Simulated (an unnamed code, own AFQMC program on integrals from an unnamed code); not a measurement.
**B2 (triplet): AFQMC on the coupled-cluster ladder at distance B1–B2 = 5.344 Å, cc-pVDZ**

How near does AFQMC come to the top of the ladder for B2 (triplet)?

The runs use the unnamed code, Gaussian basis, and an in-house AFQMC program on its integrals; all values are calculated; cc-pVDZ, frozen cores.

To be run: Full CI; PBE (unrestricted); r2SCAN (unrestricted); CCSD(T) on UHF; PBE0 (unrestricted); B3LYP (unrestricted); wB97M-V (unrestricted); Full CI; B2PLYP (unrestricted); Full CI (quintet); CCSDT(Q) on UHF; CCSDTQ on UHF; Phaseless AFQMC, CISD trial on UHF.

4 further runs of the same task are left out: 4 that didn't finish.

### 1 What is computed

The geometry derives from a PBE0/def2-TZVP stationary point (not a proven minimum). One bond is set to the value named and the two fragments are kept rigid.

2 atoms, charge 0, spin multiplicity 3.

Atoms are counted from 1 here; the program's logs count them from 0.

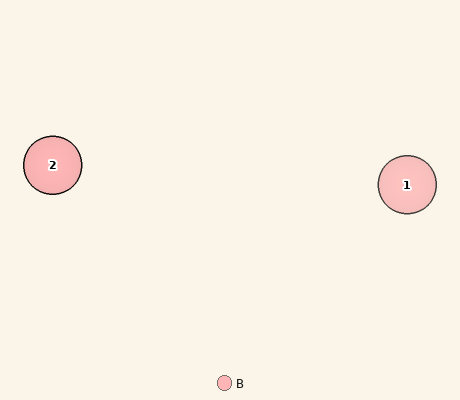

The structure; boron pink; atoms are numbered from 1 in the order of the file.

Coordinates:

```xyz
2
charge 0, multiplicity 3
B     0.00000    0.00000    0.00000
B     0.00000    0.00000    5.34400
```

### 2 Full CI

Contents of in.yaml:

```yaml
crystal:
  periodic: [false, false, false]
  atoms:
    - {symbol: B, position_ang: [0.000000, 0.000000, 0.000000]}
    - {symbol: B, position_ang: [0.000000, 0.000000, 5.344000]}
basis:
  gaussian: {orbitals: cc-pVDZ}
magnetization: {spin_polarized: false, initial_magnetization: 2}
correlation: {method: fci, electrons: outside_noble_gas}
```

The run is started by

```console
dft run in.yaml --threads 1 --pin off --events-out ev --progress --plain --max-ram 16896MiB --backend cuda --devices 0, --max-vram 18GiB
```

The log of the run, shortened:

```text
Functional definition: HF
  name "HF"
  cite "Fock, Z. Phys. 61, 126 (1930) doi:10.1007/BF01340294"
  parent pbe
[...]
456 factors; integrals over basis functions are off by at most 2.7e-8 eV
[...]
mean field -1334.81124900 eV, -49.0534086333 hartree, gradient 8.2e-10 eV, S^2 2.000000; 23 other end points of the search recorded, 0 dependent functions left out
[...]
determinant -1334.80194449 eV, -49.0530666986 hartree, with singles and doubles -1338.17237429 eV, -49.1769277094 hartree
determinant -1334.79481757 eV, -49.0528047893 hartree, with singles and doubles -1338.16625060 eV, -49.1767026681 hartree
determinant -1331.47274355 eV, -48.9307208209 hartree, with singles and doubles -1336.60674607 eV, -49.1193919334 hartree
determinant -1334.80194449 eV, -49.0530666986 hartree, with singles and doubles -1338.17355083 eV, -49.1769709463 hartree
determinant -1334.79481757 eV, -49.0528047893 hartree, with singles and doubles -1338.16747686 eV, -49.1767477321 hartree
2 core orbitals not correlated: weight in the atoms' cores, before any rotation towards them, 1.000 or more for the frozen orbitals, at most 0.000 for the correlated occupied ones
reference -1334.80194449 eV, -49.0530666986 hartree; 4, 2 occupied and 22, 24 virtual orbitals, 456 factors
state -1338.25486647 eV, -49.1799592412 hartree
Total energy: -1338.25486647 eV, -49.1799592412 hartree
```

Wall time 37 s (1 × NVIDIA H100 80GB HBM3 with 1 thread of AMD EPYC 7R13 (Zen 3), shared host); peak host memory 1.5 GiB.

From the report: 844,928 determinants, symmetry B3u.

### 3 PBE (unrestricted)

Contents of in.yaml:

```yaml
crystal:
  periodic: [false, false, false]
  atoms:
    - {symbol: B, position_ang: [0.000000, 0.000000, 0.000000]}
    - {symbol: B, position_ang: [0.000000, 0.000000, 5.344000]}
basis:
  gaussian: {orbitals: cc-pVDZ}
magnetization: {spin_polarized: true, initial_magnetization: 2}
hamiltonian: {xc: {name: PBE}}
output: {orbitals: {seedname: orbitals}}
```

The run is started by

```console
dft run in.yaml --threads 1 --pin off --events-out ev --progress --plain --max-ram 5632MiB --backend cpu
```

The log of the run, shortened:

```text
Functional definition: PBE
  name "PBE"
  cite "Perdew, Burke & Ernzerhof, Phys. Rev. Lett. 77, 3865 (1996) doi:10.1103/PhysRevLett.77.3865"
  parent pbe
[...]
308 factors; their error is unknown
[...]
mean field -1339.21023541 eV, -49.2150684019 hartree, gradient 8.4e-6 eV, S^2 2.005060; 9 other end points of the search recorded, 0 dependent functions left out
reference -1339.21027297 eV, -49.2150697823 hartree; 6, 4 occupied and 22, 24 virtual orbitals, 308 factors
Total energy: -1339.21027297 eV, -49.2150697823 hartree
```

Run time: 4.5 s. Hardware: 1 thread of AMD EPYC 7R13 (Zen 3), shared host; peak memory 1.5 GiB.

From the report: ⟨S²⟩ of the determinant 2.005 (pure triplet: 2.00).

### 4 r2SCAN (unrestricted)

Changes to in.yaml since step 3:

```diff
@@ -8,3 +8,2 @@
 magnetization: {spin_polarized: true, initial_magnetization: 2}
-hamiltonian: {xc: {name: PBE}}
-output: {orbitals: {seedname: orbitals}}
+hamiltonian: {xc: {name: r2SCAN}}
```

Launched as before.

The log of the run, shortened:

```text
Functional definition: r2SCAN
  name "r2SCAN"
  cite "Furness, Kaplan, Ning, Perdew & Sun, J. Phys. Chem. Lett. 11, 8208 (2020) doi:10.1021/acs.jpclett.0c02405"
  cite "Furness, Kaplan, Ning, Perdew & Sun, J. Phys. Chem. Lett. 11, 9248 (2020) doi:10.1021/acs.jpclett.0c03077"
  parent r2scan
[...]
308 factors; their error is unknown
[...]
mean field -1340.66874911 eV, -49.2686677920 hartree, gradient 4.0e-6 eV, S^2 2.011190; 8 other end points of the search recorded, 0 dependent functions left out
reference -1340.66876175 eV, -49.2686682565 hartree; 6, 4 occupied and 22, 24 virtual orbitals, 308 factors
Total energy: -1340.66876175 eV, -49.2686682565 hartree
```

It took 12 s on 1 thread of AMD EPYC 7R13 (Zen 3), shared host; peak memory 1.5 GiB.

From the report: ⟨S²⟩ of the determinant 2.011 (pure triplet: 2.00).

### 5 CCSD(T) on UHF

Changes to in.yaml since step 4:

```diff
@@ -8,2 +8,2 @@
 magnetization: {spin_polarized: true, initial_magnetization: 2}
-hamiltonian: {xc: {name: r2SCAN}}
+correlation: {method: ccsd_t, electrons: outside_noble_gas, hamiltonian_folder: ham}
```

The run is started by

```console
dft run in.yaml --threads 1 --pin off --events-out ev --progress --plain --max-ram 16896MiB --backend cuda --devices 0, --max-vram 18GiB
```

The log of the run, shortened:

```text
Functional definition: HF
  name "HF"
  cite "Fock, Z. Phys. 61, 126 (1930) doi:10.1007/BF01340294"
  parent pbe
[...]
266 factors; integrals over basis functions are off by at most 4.7e-4 eV
[...]
mean field -1334.99444447 eV, -49.0601409424 hartree, gradient 3.1e-11 eV, S^2 2.014904; 28 other end points of the search recorded, 0 dependent functions left out
determinant -1334.99444447 eV, -49.0601409424 hartree, with singles and doubles -1338.18658531 eV, -49.1774499548 hartree
determinant -1334.99314191 eV, -49.0600930743 hartree, with singles and doubles -1338.18514456 eV, -49.1773970080 hartree
determinant -1334.98788102 eV, -49.0598997402 hartree, with singles and doubles -1338.17936528 eV, -49.1771846236 hartree
determinant -1334.98556407 eV, -49.0598145937 hartree, with singles and doubles -1338.17718477 eV, -49.1771044911 hartree
[...]
determinant -1334.99314191 eV, -49.0600930743 hartree, with singles and doubles -1338.18604602 eV, -49.1774301361 hartree
determinant -1334.98788102 eV, -49.0598997402 hartree, with singles and doubles -1338.18088816 eV, -49.1772405884 hartree
determinant -1334.98556407 eV, -49.0598145937 hartree, with singles and doubles -1338.17880044 eV, -49.1771638658 hartree
determinant -1334.97849391 eV, -49.0595547703 hartree, with singles and doubles -1338.17270597 eV, -49.1769398982 hartree
2 core orbitals not correlated: weight in the atoms' cores, before any rotation towards them, 1.000 or more for the frozen orbitals, at most 0.000 for the correlated occupied ones
reference -1334.99444447 eV, -49.0601409424 hartree; 4, 2 occupied and 22, 24 virtual orbitals, 266 factors
second order -1.98884429 eV of doubles, -0.00000000 eV of singles
cycle   1  -3.19281647 eV  change   -2.3e-6 eV  update   4.0e-6
perturbative correction -0.04396473 eV, -0.0016156741 hartree
Total energy: -1338.23122567 eV, -49.1790904578 hartree
```

Run time: 20 s. Hardware: 1 × NVIDIA H100 80GB HBM3 with 1 thread of AMD EPYC 7R13 (Zen 3), shared host; peak host memory 1.5 GiB.

From the report: ⟨S²⟩ of the determinant 2.015 (pure triplet: 2.00); correlation -3.2368 eV; T1 0.011; largest double amplitude 0.13.

This run also writes the integrals to the folder ham.

### 6 PBE0 (unrestricted)

Changes to in.yaml since step 5:

```diff
@@ -8,2 +8,3 @@
 magnetization: {spin_polarized: true, initial_magnetization: 2}
-correlation: {method: ccsd_t, electrons: outside_noble_gas, hamiltonian_folder: ham}
+hamiltonian: {xc: {name: PBE0}}
+output: {orbitals: {seedname: orbitals}}
```

The run is started by

```console
dft run in.yaml --threads 1 --pin off --events-out ev --progress --plain --max-ram 5632MiB --backend cpu
```

The log of the run, shortened:

```text
Functional definition: PBE0
  name "PBE0"
  cite "Adamo & Barone, J. Chem. Phys. 110, 6158 (1999) doi:10.1063/1.478522"
  cite "Perdew, Burke & Ernzerhof, Phys. Rev. Lett. 77, 3865 (1996) doi:10.1103/PhysRevLett.77.3865"
  parent pbe
[...]
266 factors; integrals over basis functions are off by at most 4.7e-4 eV
[...]
mean field -1339.67629694 eV, -49.2321958474 hartree, gradient 4.5e-6 eV, S^2 2.006439; 12 other end points of the search recorded, 0 dependent functions left out
reference -1339.67632512 eV, -49.2321968830 hartree; 6, 4 occupied and 22, 24 virtual orbitals, 266 factors
Total energy: -1339.67632512 eV, -49.2321968830 hartree
```

It took 4.6 s on 1 thread of AMD EPYC 7R13 (Zen 3), shared host; peak memory 1.5 GiB.

From the report: ⟨S²⟩ of the determinant 2.006 (pure triplet: 2.00).

### 7 B3LYP (unrestricted)

Changes to in.yaml since step 6:

```diff
@@ -8,3 +8,2 @@
 magnetization: {spin_polarized: true, initial_magnetization: 2}
-hamiltonian: {xc: {name: PBE0}}
-output: {orbitals: {seedname: orbitals}}
+hamiltonian: {xc: {name: B3LYP}}
```

Same command.

The log of the run, shortened:

```text
Functional definition: B3LYP
  name "B3LYP"
  cite "Stephens, Devlin, Chabalowski & Frisch, J. Phys. Chem. 98, 11623 (1994) doi:10.1021/j100096a001"
  cite "Becke, Phys. Rev. A 38, 3098 (1988) doi:10.1103/PhysRevA.38.3098"
  cite "Lee, Yang & Parr, Phys. Rev. B 37, 785 (1988) doi:10.1103/PhysRevB.37.785"
  cite "Vosko, Wilk & Nusair, Can. J. Phys. 58, 1200 (1980) doi:10.1139/p80-159"
[...]
266 factors; integrals over basis functions are off by at most 4.7e-4 eV
[...]
mean field -1342.11895629 eV, -49.3219619229 hartree, gradient 2.5e-6 eV, S^2 2.005388; 11 other end points of the search recorded, 0 dependent functions left out
reference -1342.11919187 eV, -49.3219705800 hartree; 6, 4 occupied and 22, 24 virtual orbitals, 266 factors
Total energy: -1342.11919187 eV, -49.3219705800 hartree
```

It took 5 s on 1 thread of AMD EPYC 7R13 (Zen 3), shared host; peak memory 1.5 GiB.

From the report: ⟨S²⟩ of the determinant 2.005 (pure triplet: 2.00).

### 8 wB97M-V (unrestricted)

Changes to in.yaml since step 7:

```diff
@@ -8,2 +8,3 @@
 magnetization: {spin_polarized: true, initial_magnetization: 2}
-hamiltonian: {xc: {name: B3LYP}}
+hamiltonian: {xc: {name: wB97M-V}}
+output: {orbitals: {seedname: orbitals}}
```

Launched as before.

The log of the run, shortened:

```text
Functional definition: wB97M-V
  name "wB97M-V"
  cite "Mardirossian & Head-Gordon, J. Chem. Phys. 144, 214110 (2016) doi:10.1063/1.4952647"
  cite "Becke, J. Chem. Phys. 107, 8554 (1997) doi:10.1063/1.475007"
  cite "Vydrov & Van Voorhis, J. Chem. Phys. 133, 244103 (2010) doi:10.1063/1.3521275"
  # Of w^i u^j: cxij and so on, Table III.
[...]
  gx(w, u) = 1 - cx + cx01*u + cx10*w
  gss(w, u) = css00 + css04*u^4 + css10*w + css20*w^2 + css43*w^4*u^3
  gos(w, u) = cos00 + cos10*w + (cos20 + cos21*u)*w^2 + (cos60 + cos61*u)*w^6
[...]
      + integral(e_c_pw_mod_opposite_spin*gos(b97_w_opposite, b97_u_opposite)) + vv10(b, c)
266 factors; integrals over basis functions are off by at most 4.7e-4 eV
92 factors; integrals over basis functions are off by at most 1.2e-5 eV
[...]
mean field -1341.32963085 eV, -49.2929547479 hartree, gradient 4.9e-6 eV, S^2 2.001172; 5 other end points of the search recorded, 0 dependent functions left out
reference -1341.32966901 eV, -49.2929561503 hartree; 6, 4 occupied and 22, 24 virtual orbitals, 266 factors
Total energy: -1341.32966901 eV, -49.2929561503 hartree
```

Wall time 4.2 s (1 thread of AMD EPYC 7R13 (Zen 3), shared host); peak memory 1.5 GiB.

From the report: ⟨S²⟩ of the determinant 2.001 (pure triplet: 2.00).

### 9 Full CI

Contents of in.yaml:

```yaml
hamiltonian:
  integrals:
    folder: ../ham
correlation: {method: fci}
```

The run is started by

```console
dft run in.yaml --threads 1 --pin off --events-out ev --progress --plain --max-ram 16896MiB --backend cuda --devices 0, --max-vram 18GiB
```

The log of the run:

```text
Functional definition: HF
  name "HF"
  cite "Fock, Z. Phys. 61, 126 (1930) doi:10.1007/BF01340294"
  parent pbe
  exchange = exact_x
  correlation = 0
reference -1334.99444447 eV, -49.0601409424 hartree; 4, 2 occupied and 22, 24 virtual orbitals, 266 factors
state -1338.25503123 eV, -49.1799652960 hartree
Total energy: -1338.25503123 eV, -49.1799652960 hartree
```

Wall time 15 s (1 × NVIDIA H100 80GB HBM3 with 1 thread of AMD EPYC 7R13 (Zen 3), shared host); peak host memory 1.5 GiB.

From the report: 4,858,750 determinants.

[end of part 1 of 2]
